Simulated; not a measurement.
# V_Bi (site 1) in SiBi2O5 (Cmc2_1), charge −1

Aim: the structure, spin and electronic states of V_Bi (site 1) in SiBi2O5 (Cmc2_1) with charge −1. The model is a cell of 64 host atoms with 1 Bi taken out.

Program: an electronic-structure code. Level of theory: plane-wave PAW DFT, PBEsol; relaxation and single points of a defect supercell at fixed charge in a uniform background. Results are calculated unless marked as measured.

## 1. Starting point

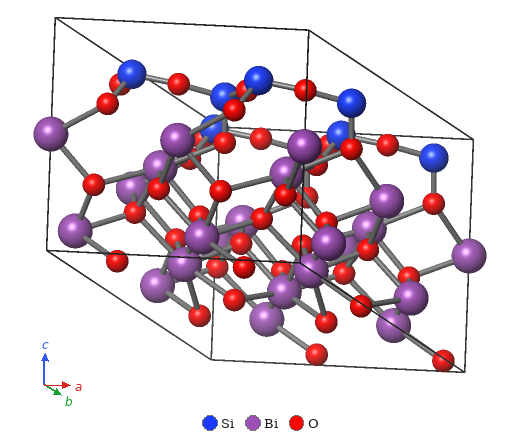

The cell as given, from a free direction (silicon blue, bismuth purple, oxygen red). Some periodic images of atoms are drawn too.

The cell holds 63 atoms: 8 Si, 15 Bi and 40 O. Cell: a = 10.655 Å, b = 10.961 Å, c = 8.065 Å, α = 109.9°, β = 90.0°, γ = 90.0°. It derives from SiBi2O5 (space group Cmc2_1). Nearest the centre at fractional (0.378, 0.528, 0.669): O10 at 2.18 Å, O8 at 2.26 Å, O22 at 2.31 Å, O16 at 2.47 Å, O24 at 2.49 Å, O58 at 2.51 Å, O29 at 3.23 Å, O28 at 3.24 Å. The cell carries charge −1.

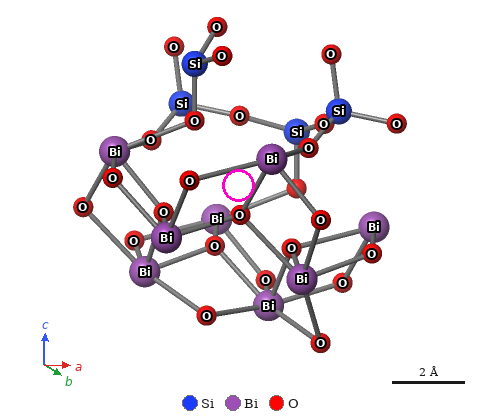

The atoms within 5 Å of the centre. A ring marks the centre wherever it is empty.

The host's dielectric constants go in as inputs: (4.57, 5.22, 5.26) for the electrons alone, (17.71, 36.94, 38.67) with the ions, computed on the host (DFPT, PBEsol).

The cell's shortest repeat is 8.1 Å.

Spin is on, and the cell's moment is fixed at 2 μB.

## 2. Relaxing the atoms, PBEsol

Each atom starts 0.03 Å or so off its site in a random direction. Forces are taken at one point at (¼, ¼, ¼). The cell holds 1 electron more than the neutral one, with a uniform background that keeps it neutral on the whole. The moment is locked at 2 μB to get this spin state; other moments, where tried, are runs of their own.

File qm1_M2.relax/input.yaml:

```yaml
crystal:
  lattice:
    - [0.0, 0.0, -10.65471661]
    - [0.0, 10.96114709, 0.0]
    - [7.58560187, -2.74028677, 0.0]
  atoms:
    - { symbol: Si, position: [0.09979306, 0.16058631, 0.0] }
    - { symbol: Si, position: [0.34979306, 0.33941369, 0.0] }
    - { symbol: Bi, position: [0.37758924, 0.02779022, 0.66926942] }
    - { symbol: Bi, position: [0.12758924, 0.47220978, 0.33073058] }
    - { symbol: Bi, position: [0.12758924, 0.30684449, 0.66926942] }
    - { symbol: Bi, position: [0.37758924, 0.19315551, 0.33073058] }
    - { symbol: O, position: [0.49242839, 0.1206775, 0.50094877] }
    - { symbol: O, position: [0.24242839, 0.3793225, 0.49905123] }
    - { symbol: O, position: [0.24242839, 0.12979689, 0.50094877] }
    - { symbol: O, position: [0.49242839, 0.37020311, 0.49905123] }
    - { symbol: O, position: [0.08770652, 0.04099567, 0.81619981] }
    - { symbol: O, position: [0.33770652, 0.45900433, 0.18380019] }
    - { symbol: O, position: [0.48575963, 0.26527088, 0.0] }
    - { symbol: O, position: [0.23575963, 0.23472912, 0.0] }
    - { symbol: O, position: [0.08770652, 0.13289577, 0.18380019] }
    - { symbol: O, position: [0.33770652, 0.36710423, 0.81619981] }
    - { symbol: Si, position: [0.09979306, 0.66058631, 0.0] }
    - { symbol: Si, position: [0.34979306, 0.83941369, 0.0] }
    - { symbol: Bi, position: [0.12758924, 0.97220978, 0.33073058] }
    - { symbol: Bi, position: [0.12758924, 0.80684449, 0.66926942] }
    - { symbol: Bi, position: [0.37758924, 0.69315551, 0.33073058] }
    - { symbol: O, position: [0.49242839, 0.6206775, 0.50094877] }
    - { symbol: O, position: [0.24242839, 0.8793225, 0.49905123] }
    - { symbol: O, position: [0.24242839, 0.62979689, 0.50094877] }
    - { symbol: O, position: [0.49242839, 0.87020311, 0.49905123] }
    - { symbol: O, position: [0.08770652, 0.54099567, 0.81619981] }
    - { symbol: O, position: [0.33770652, 0.95900433, 0.18380019] }
    - { symbol: O, position: [0.48575963, 0.76527088, 0.0] }
    - { symbol: O, position: [0.23575963, 0.73472912, 0.0] }
    - { symbol: O, position: [0.08770652, 0.63289577, 0.18380019] }
    - { symbol: O, position: [0.33770652, 0.86710423, 0.81619981] }
    - { symbol: Si, position: [0.59979306, 0.16058631, 0.0] }
    - { symbol: Si, position: [0.84979306, 0.33941369, 0.0] }
    - { symbol: Bi, position: [0.87758924, 0.02779022, 0.66926942] }
    - { symbol: Bi, position: [0.62758924, 0.47220978, 0.33073058] }
    - { symbol: Bi, position: [0.62758924, 0.30684449, 0.66926942] }
    - { symbol: Bi, position: [0.87758924, 0.19315551, 0.33073058] }
    - { symbol: O, position: [0.99242839, 0.1206775, 0.50094877] }
    - { symbol: O, position: [0.74242839, 0.3793225, 0.49905123] }
    - { symbol: O, position: [0.74242839, 0.12979689, 0.50094877] }
    - { symbol: O, position: [0.99242839, 0.37020311, 0.49905123] }
    - { symbol: O, position: [0.58770652, 0.04099567, 0.81619981] }
    - { symbol: O, position: [0.83770652, 0.45900433, 0.18380019] }
    - { symbol: O, position: [0.98575963, 0.26527088, 0.0] }
    - { symbol: O, position: [0.73575963, 0.23472912, 0.0] }
    - { symbol: O, position: [0.58770652, 0.13289577, 0.18380019] }
    - { symbol: O, position: [0.83770652, 0.36710423, 0.81619981] }
    - { symbol: Si, position: [0.59979306, 0.66058631, 0.0] }
    - { symbol: Si, position: [0.84979306, 0.83941369, 0.0] }
    - { symbol: Bi, position: [0.87758924, 0.52779022, 0.66926942] }
    - { symbol: Bi, position: [0.62758924, 0.97220978, 0.33073058] }
    - { symbol: Bi, position: [0.62758924, 0.80684449, 0.66926942] }
    - { symbol: Bi, position: [0.87758924, 0.69315551, 0.33073058] }
    - { symbol: O, position: [0.99242839, 0.6206775, 0.50094877] }
    - { symbol: O, position: [0.74242839, 0.8793225, 0.49905123] }
    - { symbol: O, position: [0.74242839, 0.62979689, 0.50094877] }
    - { symbol: O, position: [0.99242839, 0.87020311, 0.49905123] }
    - { symbol: O, position: [0.58770652, 0.54099567, 0.81619981] }
    - { symbol: O, position: [0.83770652, 0.95900433, 0.18380019] }
    - { symbol: O, position: [0.98575963, 0.76527088, 0.0] }
    - { symbol: O, position: [0.73575963, 0.73472912, 0.0] }
    - { symbol: O, position: [0.58770652, 0.63289577, 0.18380019] }
    - { symbol: O, position: [0.83770652, 0.86710423, 0.81619981] }
  host:
    repeats: [2, 2, 1]
    atoms:
      - { symbol: Si, position: [0.19958613, 0.32117263, 0.0] }
      - { symbol: Si, position: [0.69958613, 0.67882737, 0.0] }
      # ... 14 more atoms of the perfect host
total_charge: -1
basis:
  ecutwfc: 420
  xc_grid: 2
hamiltonian:
  xc: pbesol
kpoints:
  mp_grid: { grid: [1, 1, 1], shift: [0.25, 0.25, 0.25] }
magnetization:
  spin_polarized: true
  initial_magnetization: 2
  spin_locking: { lock_magnetization: hard }
scf:
  occupations: { method: fixed }
  max_iter: 80
output:
  forces: true
  charged_corrections:
    epsilon: [4.57, 5.22, 5.26]
    static_epsilon: [17.71, 36.94, 38.67]
    defect_position: [0.377758, 0.52739, 0.669469]
relax:
  f_tol: 0.03
  max_steps: 80
  random_displacement: { amplitude: 0.03, seed: 8902 }
checkpoint:
  write: "../qm1_M2.relax.run"
  compress: false
  write_wavefunctions: true
  write_every: 100000
```

Launch:

```bash
dft run input.yaml --threads 4 --pin off --max-ram 6594MiB --backend cpu --events-out ev --progress --plain --runs-dir out
```

Numbers of over 12 decimals in the logs are rounded to 6 here.

What it wrote:

```text
[... repeated set-up lines and file paths are left out, and long positions are rounded to six places ...]
Engine: dft, x86_64-unknown-linux-gnu
Pseudopotentials: kind: paw
Pseudopotential: Si, paw, valence charge 4, recommended cutoff 420 eV (normal), Si.paw
Pseudopotential: Bi, paw, valence charge 15, recommended cutoff 420 eV (normal), Bi.paw
Pseudopotential: O, paw, valence charge 6, recommended cutoff 420 eV (normal), O.paw
Functional definition: PBEsol
  exchange = pbesol_x
  correlation = pbesol_c
Crystal: 63 atoms, lattice volume = 885.907 Å³
Basis set: ecut = 420 eV, 17341 PW (Γ), exchange–correlation on 144×150×108 points (8 copies of the dense FFT grid, shifted against one another)
Bands: 313, of which v1, the nominal top of the filled ones, is band 249 counted from 1 (248 counted from 0)
Symmetry: 1 space group operations
k-points: 1
Non-local potential: Si, projectors of the file, l = 0: 2, l = 1: 2, l = 2: 2
Non-local potential: Bi, projectors of the file, l = 0: 2, l = 1: 2, l = 2: 2, l = 3: 2
Non-local potential: O, projectors of the file, l = 0: 2, l = 1: 2, l = 2: 1
PAW form: soft (Blöchl's): semilocal exchange-correlation on the pseudo side does not see the compensation charge
PAW frozen core: Si, regenerated for the run's functional, and the local potential with it (the file was generated under x = pbe(κ = 0.804, μ = 0.219515), c = pbe(β = 0.066725))
PAW frozen core: Bi, regenerated for the run's functional, and the local potential with it (the file was generated under x = pbe(κ = 0.804, μ = 0.219515), c = pbe(β = 0.066725))
PAW frozen core: O, regenerated for the run's functional, and the local potential with it (the file was generated under x = pbe(κ = 0.804, μ = 0.219515), c = pbe(β = 0.066725))
PAW one-centre angular grid: Si, 110 points (default); XC on 64 Gauss nodes
PAW one-centre angular grid: Bi, 590 points (default); XC on 64 Gauss nodes
PAW one-centre angular grid: O, 110 points (default); XC on 64 Gauss nodes
Initial density: superposition of atomic densities (chi_scale 0.1, normalization cell, long waves kept (reshape's long-wave potential 0.56 eV rms))
Starting moments: Σ|m| = 2 μB on 63 of 63 sites
Initial wavefunctions: pseudopotential atomic-orbital guess
Functional: x = pbesol(κ = 0.804, μ = 0.123457), c = pbesol(β = 0.046)
SCF iter   1: F=—  HF=-211047.018332 eV  |F-HF|=—  |Δ(HF+E_count)|=         —  Δρ=3.77e-2 (↑3.17e-2 ↓3.77e-2)  dr2=3.96e1  dr2_m=8.84e-1  M=2.000 μB ∫|m|=2.087 μB  β_m=0.30  ethr=3.10e-3  ⟨swp⟩=5.0  Hψ=1902  notcnv=0  defer=114
preconditioner: auto → Resta (q_TF=auto, 2.479 Å⁻¹)  ε∞=3.4  [insulator: Δε(μ)=0.079 eV  Ē_g=17.986 eV  n_scr=230 (ndim 8)  ℏωp=27.8 eV  f_vac=0.018  ε∞_Penn≈3.4]
spin=Collinear: Resta preconditioning applied to the charge; magnetization (m = ρ↑ − ρ↓) channel mixes plain (no charge-response kernel on spin).
SCF iter   2: F=—  HF=-211040.626973 eV  |F-HF|=—  |Δ(HF+E_count)|=    6.39e0  Δρ=2.36e-2 (↑2.09e-2 ↓2.36e-2)  dr2=1.47e1  dr2_m=2.99e-1  M=2.000 μB ∫|m|=2.075 μB  β_m=0.40  ethr=3.10e-3  ⟨swp⟩=2.0  Hψ=906  notcnv=0  defer=120
SCF iter   3: F=—  HF=-211039.505513 eV  |F-HF|=—  |Δ(HF+E_count)|=    1.12e0  Δρ=2.60e-2 (↑1.37e-2 ↓2.60e-2)  dr2=1.27e1  dr2_m=7.86e-1  M=2.000 μB ∫|m|=2.134 μB  β_m=0.42  ethr=2.95e-3  ⟨swp⟩=2.5  Hψ=873  notcnv=0  defer=120
SCF iter   4: F=—  HF=-211038.478701 eV  |F-HF|=—  |Δ(HF+E_count)|=    1.03e0  Δρ=1.85e-2 (↑7.12e-3 ↓1.85e-2)  dr2=6.46e0  dr2_m=4.82e-1  M=2.000 μB ∫|m|=2.169 μB  β_m=0.39  ethr=2.55e-3  ⟨swp⟩=2.0  Hψ=738  notcnv=0  defer=122
SCF iter   5: F=—  HF=-211038.385066 eV  |F-HF|=—  |Δ(HF+E_count)|=   9.36e-2  Δρ=1.30e-2 (↑5.04e-3 ↓1.30e-2)  dr2=3.25e0  dr2_m=2.54e-1  M=2.000 μB ∫|m|=2.184 μB  β_m=0.35  ethr=1.30e-3  ⟨swp⟩=2.0  Hψ=668  notcnv=0  defer=119
SCF iter   6: F=—  HF=-211038.308173 eV  |F-HF|=—  |Δ(HF+E_count)|=   7.69e-2  Δρ=1.07e-2 (↑3.29e-3 ↓1.07e-2)  dr2=1.98e0  dr2_m=1.79e-1  M=2.000 μB ∫|m|=2.172 μB  β_m=0.30  ethr=6.53e-4  ⟨swp⟩=2.0  Hψ=609  notcnv=0  defer=124
SCF iter   7: F=—  HF=-211038.220502 eV  |F-HF|=—  |Δ(HF+E_count)|=   8.77e-2  Δρ=5.80e-3 (↑1.66e-3 ↓5.80e-3)  dr2=3.47e-1  dr2_m=6.99e-2  M=2.000 μB ∫|m|=2.199 μB  β_m=0.39  ethr=3.98e-4  ⟨swp⟩=2.0  Hψ=532  notcnv=0  defer=122
SCF iter   8: F=—  HF=-211038.224411 eV  |F-HF|=—  |Δ(HF+E_count)|=   3.91e-3  Δρ=3.61e-3 (↑1.17e-3 ↓3.61e-3)  dr2=1.21e-1  dr2_m=2.55e-2  M=2.000 μB ∫|m|=2.207 μB  β_m=0.42  ethr=6.97e-5  ⟨swp⟩=2.0  Hψ=669  notcnv=0  defer=124
SCF iter   9: F=—  HF=-211038.232224 eV  |F-HF|=—  |Δ(HF+E_count)|=   7.81e-3  Δρ=2.60e-3 (↑6.40e-4 ↓2.60e-3)  dr2=9.11e-2  dr2_m=1.31e-2  M=2.000 μB ∫|m|=2.221 μB  β_m=0.41  ethr=2.42e-5  ⟨swp⟩=2.5  Hψ=801  notcnv=0  defer=124
SCF iter  10: F=—  HF=-211038.234282 eV  |F-HF|=—  |Δ(HF+E_count)|=   2.06e-3  Δρ=1.77e-3 (↑4.96e-4 ↓1.77e-3)  dr2=3.34e-2  dr2_m=5.86e-3  M=2.000 μB ∫|m|=2.221 μB  β_m=0.35  ethr=1.83e-5  ⟨swp⟩=2.5  Hψ=717  notcnv=0  defer=124
SCF iter  11: F=—  HF=-211038.233241 eV  |F-HF|=—  |Δ(HF+E_count)|=   1.04e-3  Δρ=3.89e-4 (↑2.34e-4 ↓3.89e-4)  dr2=2.42e-3  dr2_m=4.25e-4  M=2.000 μB ∫|m|=2.224 μB  β_m=0.40  ethr=6.71e-6  ⟨swp⟩=2.0  Hψ=739  notcnv=0  defer=124
[...]
relax step   8: F+E_penalty+E_count = -211039.80500663 eV  Δ(F+E_penalty+E_count) = -1.601e-2 eV  max|allowed force component| = 6.538e-2 eV/Å  Δτ_max = 0.0376 Å  (16 SCF iters, accepted)
relax step   9: F+E_penalty+E_count = -211039.81497449 eV  Δ(F+E_penalty+E_count) = -9.968e-3 eV  max|allowed force component| = 6.484e-2 eV/Å  Δτ_max = 0.0497 Å  (12 SCF iters, dr2 threshold 1.10e-6 eV, accepted)
relax step  10: F+E_penalty+E_count = -211039.79857981 eV  Δ(F+E_penalty+E_count) = +1.639e-2 eV  max|allowed force component| = 1.547e-1 eV/Å  Δτ_max = 0.0684 Å  (11 SCF iters, dr2 threshold 1.29e-6 eV, rejected (line search))
relax step  11: F+E_penalty+E_count = -211039.82296694 eV  Δ(F+E_penalty+E_count) = -7.992e-3 eV  max|allowed force component| = 4.026e-2 eV/Å  Δτ_max = 0.0316 Å  (12 SCF iters, accepted)
relax step  12: F+E_penalty+E_count = -211039.82307566 eV  Δ(F+E_penalty+E_count) = -1.087e-4 eV  max|allowed force component| = 5.458e-2 eV/Å  Δτ_max = 0.0126 Å  (11 SCF iters, accepted)
relax step  13: F+E_penalty+E_count = -211039.82405609 eV  Δ(F+E_penalty+E_count) = -9.804e-4 eV  max|allowed force component| = 2.747e-2 eV/Å  Δτ_max = 0.0057 Å  (9 SCF iters, dr2 threshold 1.15e-6 eV, accepted)
[...]
relax step  14: F+E_penalty+E_count = -211039.82405611 eV  Δ(F+E_penalty+E_count) = -2.273e-8 eV  max|allowed force component| = 2.756e-2 eV/Å  Δτ_max = 0.0000 Å  (2 SCF iters, accepted)
NSCF: frozen V_eff on 1 k-points
the band table was solved once a step of the walk had ended and its energy, with any forces and stress, was formed, with the checks that follow a solve (2624 applications of the Hamiltonian). They found nothing against the state; [...]
SCF converged after 2 iterations
Magnetization: 2.0000 μB (250.0000 up, 248.0000 down)
Absolute magnetization: 2.1556 μB (∫|ρ↑−ρ↓|, with the PAW one-centre terms)
Spin contamination: 0.0025 ħ² per cell (⟨S²⟩ above its minimum at these occupations)
Per-site moments (μB) at R_I (Å): [(5.649293171873217e-7, 0.665159), (-0.000166497, 0.663152), (0.012498, 0.897732), [... 60 left out ...]
Free energy (F): -211039.824056 eV
Harris-Foulkes:  -211039.824056 eV  (|F-HF|=1.46e-9)
Internal energy: -211039.824056 eV  (E = F + TS)
E sigma→0 (E₀):  -211039.824056 eV
Fermi energy:    7.792018 (↑ 7.792018, ↓ 7.719937) eV
--- Per-component energies (eV) ---
  E_band       = -1671.890215
  E_kinetic    = 11926.649799
  E_local      = -39731.750574  (includes V_loc(G=0)·N_el)
  E_nonlocal   = 10636.001459
  E_hartree    = 13800.973949
  E_xc         = -5636.418857
  E_vxc        = -6314.496551  (∫ρ·V_xc dr)
  E_paw        = -167748.610081  (= ΣΔE_a)
  E_vpaw       = -5790.334181  (= ΣTr[D̂ρ^β])
  E_aug_tail   = 0.091336  (compensation charges beyond the density's cutoff)
  E_ewald      = -34289.771372
  E_core_change = 3.010285  (= ΣΔE_core)
  E_smearing   = -0.000000  (= −TS)
  E_closure    = 0.000000  (closes the sum)
  E_deformation_potential = -15.443159  (in the stress; not in F)
  Σ components = -211039.824056   (vs F -211039.824056, Δ=0.00e0)
--- Forces (eV/Å), atoms counted from 1 ---
  atom   1  Si    -0.01869567     0.01337373    -0.00520552
  atom   2  Si    -0.02755960     0.02279137     0.00297743
  [... 5 atoms left out ...]
  atom   8  O      0.00257105     0.00426786     0.00426690
  [... 1 atom left out ...]
  atom  10  O      0.00023409    -0.00421539     0.00537622
  [... 5 atoms left out ...]
  atom  16  O      0.00573027    -0.00865388    -0.00076571
  [... 5 atoms left out ...]
  atom  22  O     -0.00271615     0.00004392     0.00145124
  [... 1 atom left out ...]
  atom  24  O     -0.00645687     0.00151612    -0.00080420
  [... 1 atom left out ...]
  atom  26  O     -0.00208357     0.00020721     0.00329895
  [... 1 atom left out ...]
  atom  28  O     -0.00453532     0.00955457    -0.00220724
  atom  29  O     -0.00001870     0.01165118     0.00259106
  [... 18 atoms left out ...]
  atom  48  Si     0.00195706    -0.00494660     0.00073140
  [... 9 atoms left out ...]
  atom  58  O      0.00219737    -0.00077747     0.00167652
  [... 5 atoms left out ...]
  max |Σ_I F_I| component: 2.46e-5 eV/Å
--- Charged-cell corrections in eV (Makov–Payne, q = -1.000 e, ε = [17.710, 36.940, 38.670]) ---
  F (periodic)     = -211039.824056  (uncorrected; the corrections below are reported, never added to it)
  E_corr1          = +0.072607  (monopole, q²α_M/2ε̄L, of the cell on which ε is isotropic)
  F Makov-Payne    = -211039.751450  (F + E_corr1; no measured alignment; for a localised charge, not one spread in a band: unchecked)
  no potential alignment in this run, which stands beside a crystal: run the host's input off dft write-host-input, and read the two finished runs by dft place-levels (neither reads a slab, a wire or a sheet, whose cell leaves a vacuum)
--- Band table (eV) ---
  k-point 0 ↑: bands = ["-14.1463", "-14.1162", "-14.0754", "-14.0419", [... 305 left out ...] "17.1945", "17.2517", "17.2939", "17.4194"]
  k-point 0 ↓: bands = ["-14.1043", "-14.0755", "-14.0395", "-14.0296", [... 305 left out ...] "17.2091", "17.2672", "17.3127", "17.4355"]
--- Relaxed structure (14 steps of the walk, 11 accepted, 0 SCFs on fresh bases) ---
  F+E_penalty+E_count = -211039.82405611 eV   max|allowed force component| = 2.756e-2 eV/Å
  atoms:
    - { symbol: Si, position: [0.096049, 0.162278, 0.005432] }
    - { symbol: Si, position: [0.350624, 0.333367, 0.000878] }
    [... 5 atoms left out ...]
    - { symbol: O, position: [0.244531, 0.363720, 0.475435] }
    [... 1 atom left out ...]
    - { symbol: O, position: [0.504700, 0.357257, 0.454219] }
    [... 5 atoms left out ...]
    - { symbol: O, position: [0.351088, 0.337315, 0.803440] }
    [... 5 atoms left out ...]
    - { symbol: O, position: [0.499869, 0.632744, 0.490833] }
    [... 1 atom left out ...]
    - { symbol: O, position: [0.241325, 0.634784, 0.493948] }
    [... 1 atom left out ...]
    - { symbol: O, position: [0.079493, 0.534791, 0.828150] }
    [... 1 atom left out ...]
    - { symbol: O, position: [0.486590, 0.757487, -0.010403] }
    - { symbol: O, position: [0.233238, 0.730166, -0.016315] }
    [... 18 atoms left out ...]
    - { symbol: Si, position: [0.602486, 0.655028, -0.011616] }
    [... 9 atoms left out ...]
    - { symbol: O, position: [0.618060, 0.543434, 0.799829] }
    [... 5 atoms left out ...]
```

It took 2.6 min on 4 threads of AMD EPYC 9R45, shared host; peak memory 3.1 GiB.

(Part 1 of 2 ends here.)

[Logs are printed without paths, hosts, clocks, repeated set-up lines and the standing remarks that a program may print on its own settings, such as how far it seeks lower states.]

[Hosts, paths, dates, database ids (printed as entryN), source tags and the programs' standing remarks are cut or masked in the printed files.]

[A defect's name tells the site on which it was built; relaxed atoms can leave that site.]

[For some hosts the program warned that the k-mesh of the response run may be too coarse for force constants and the static dielectric constant; such warnings are not shown here.]
